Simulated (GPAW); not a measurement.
# The Ti L₃ edge of TiAg beside the emission into the same level

TiAg in the tetragonal space group P4/mmm, a = 2.902 Å and c = 4.077 Å. The nearest neighbours of the Ti atom in question are eight Ag at 2.89 Å and four Ti at 2.90 Å. GPAW gave the spectrum, with PBE and dipole transitions into the empty bands. The core level stays filled, so the final states are those of the ground state. The lines are broadened by a Gaussian of 0.9 eV full width that widens to 3.5 eV at 25 eV.

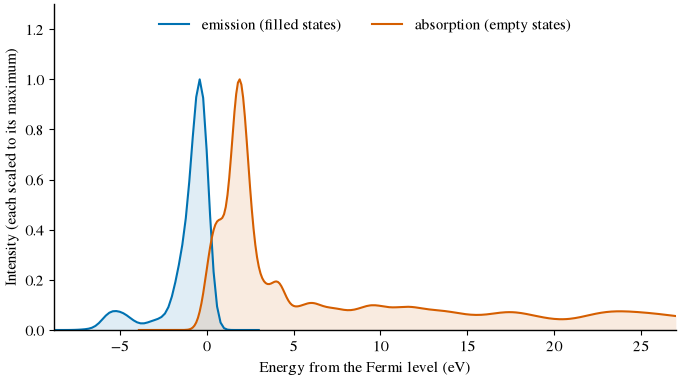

The emission is strongest 0.4 eV below the Fermi level, the absorption 1.9 eV above it. There is no gap on the mesh used, so the filled and empty parts meet. Both parts show the d and s character at the Ti atom: emission that of the filled bands, absorption that of the empty ones. Such bands belong to the neighbours as well. Only the L₃ part is shown: the L₂ edge isn't added. The coupling between the 2p hole and the 3d electrons, which reshapes the L edges of such metals, is left out. At the upper end the intensity may be too low, as the partial waves used there are incomplete. The missing core hole would change the absorption, in the first few eV most of all.

Values given without a source come from calculations.

Run times and hardware (GPAW, PBE, TiAg, 2 atoms, cutoff 430 eV), all on 4 MPI ranks of Intel Xeon 6975P-C (Granite Rapids), shared host:

| run | k-mesh | spectrum's k-mesh | empty bands | wall time |
| --- | --- | --- | --- | --- |
| SCF | 9×9×6 | – | – | 5.9 s |
| core-level spectrum | 12×12×8 | 9×9×7 | 29 | 17 s |
